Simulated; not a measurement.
# Geometry relaxation, with input and output: H$_{2}$

System: H$_{2}$.
Method: RKS PBE0-D4/def2-TZVP.

Figures and captions count atoms from 1; the log counts them from 0 in places.

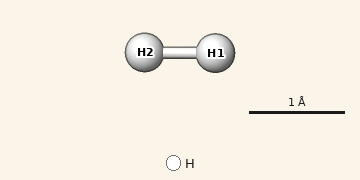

**Figure 1.** The starting structure (ball-and-stick view, seen at a tilt; atoms are numbered from 1 in the order of the input).

## Input file
```yaml
crystal:
  periodic: [false, false, false]
  atoms:
    - {symbol: H, position_ang: [2.455566, 1.028470, -0.315314]}
    - {symbol: H, position_ang: [3.098969, 0.925221, -0.679051]}
basis:
  gaussian: {orbitals: def2-TZVP}
hamiltonian: {xc: pbe0, dispersion: d4}
relax: {f_tol: 0.005, max_steps: 200}
```

Machine: 4 threads of Oxide Virtual Turin-like, 27 GiB of memory available, shared host.

Command:
```bash
dft run in.yaml --threads 4 --pin off --events-out ev --progress --plain --max-ram 9574MiB
```

## What the program printed
```
Functional definition: PBE0
  name "PBE0"
  cite "Adamo & Barone, J. Chem. Phys. 110, 6158 (1999) doi:10.1063/1.478522"
  cite "Perdew, Burke & Ernzerhof, Phys. Rev. Lett. 77, 3865 (1996) doi:10.1103/PhysRevLett.77.3865"
  parent pbe
  parameter a = 0.25
  parameter kappa = 0.804
  parameter beta = 0.06672455060314922
  exchange = (1 - a)*pbe_x(kappa = kappa, mu = beta*pi^2/3) + a*exact_x
  correlation = pbe_c(beta = beta)
88 factors; their error is unknown
mean field evaluation 1: about -31.7043 eV, gradient 5.1e0 eV
mean field evaluation 2: about -31.7888 eV, gradient 7.4e-1 eV
mean field evaluation 4: about -31.7886 eV, gradient 6.0e-2 eV
mean field evaluation 8: about -31.7887 eV, gradient 1.8e-5 eV
mean field -31.78865223 eV, -1.1682114223 hartree, gradient 1.8e-5 eV, S^2 0.000000; 0 other end points of the search recorded, 0 dependent functions left out
the calculation of the forces begins
reference -31.78866809 eV, -1.1682120053 hartree; 1, 1 occupied and 11, 11 virtual orbitals, 88 factors
relax step   1: F+E_penalty+E_count = -31.79025882 eV  Δ(F+E_penalty+E_count) = +0.000e0 eV  max|allowed force component| = 5.052e-3 eV/Å  Δτ_max = 0.0000 Å  (15 SCF iters, accepted)
these checks for a lower state are left out or cut short: starts, cluster_reference, orbital_swaps, neighbouring_geometries, increment
88 factors; their error is unknown
mean field -31.78865276 eV, -1.1682114417 hartree, gradient 6.7e-6 eV, S^2 0.000000; 0 other end points of the search recorded, 0 dependent functions left out
the calculation of the forces begins
reference -31.78866862 eV, -1.1682120247 hartree; 1, 1 occupied and 11, 11 virtual orbitals, 88 factors
relax step   2: F+E_penalty+E_count = -31.79025930 eV  Δ(F+E_penalty+E_count) = -4.750e-7 eV  max|allowed force component| = 1.314e-4 eV/Å  Δτ_max = 0.0001 Å  (11 SCF iters, accepted)
88 factors; their error is unknown
mean field evaluation 16: about -31.7887 eV, gradient 6.8e-6 eV
mean field -31.78865276 eV, -1.1682114417 hartree, gradient 6.8e-6 eV, S^2 0.000000; 1 other end points of the search recorded, 0 dependent functions left out
the calculation of the forces begins
reference -31.78866862 eV, -1.1682120246 hartree; 1, 1 occupied and 11, 11 virtual orbitals, 88 factors
Total energy: -31.79027516 eV, -1.1682710639 hartree
Atom 0 at     2.455634     1.028459    -0.315353 Å, force     0.000132    -0.000021    -0.000074 eV/Å
Atom 1 at     3.098901     0.925232    -0.679012 Å, force    -0.000132     0.000021     0.000074 eV/Å
Dipole moment:    -0.000000     0.000000     0.000000 e Å
```

## Trajectory as extended XYZ (Å, eV, eV/Å), 2 frames, from step=1 to step=2
```
2
Properties=species:S:1:pos:R:3:forces:R:3 step=1 energy=-31.79026
H     2.4556    1.0285   -0.3153    0.0051  -0.0008  -0.0029
H     3.0990    0.9252   -0.6791   -0.0051   0.0008   0.0029
2
Properties=species:S:1:pos:R:3:forces:R:3 step=2 energy=-31.79026
H     2.4556    1.0285   -0.3154    0.0001   0.0000  -0.0001
H     3.0989    0.9252   -0.6790   -0.0001   0.0000   0.0001
```

## Key numbers

| quantity | value |
| --- | --- |
| outcome | converged |
| total energy | −31.7903 eV |
| mean-field energy | −31.7887 eV |
| dispersion energy | −0.0016 eV |
| SCF solution under orbital rotations | stable |
| largest force (length of the vector) at the end | under 0.001 eV/Å |
| dipole moment | 0.00 D |
| peak memory | 0.51 GiB |

Timing: the PBE0-D4/def2-TZVP relaxation behind this (2 atoms in its input) took 0.2 s (wall time) on 4 threads of virtual AMD Turin. The machine was shared, so the time is rough. The program was a development build.
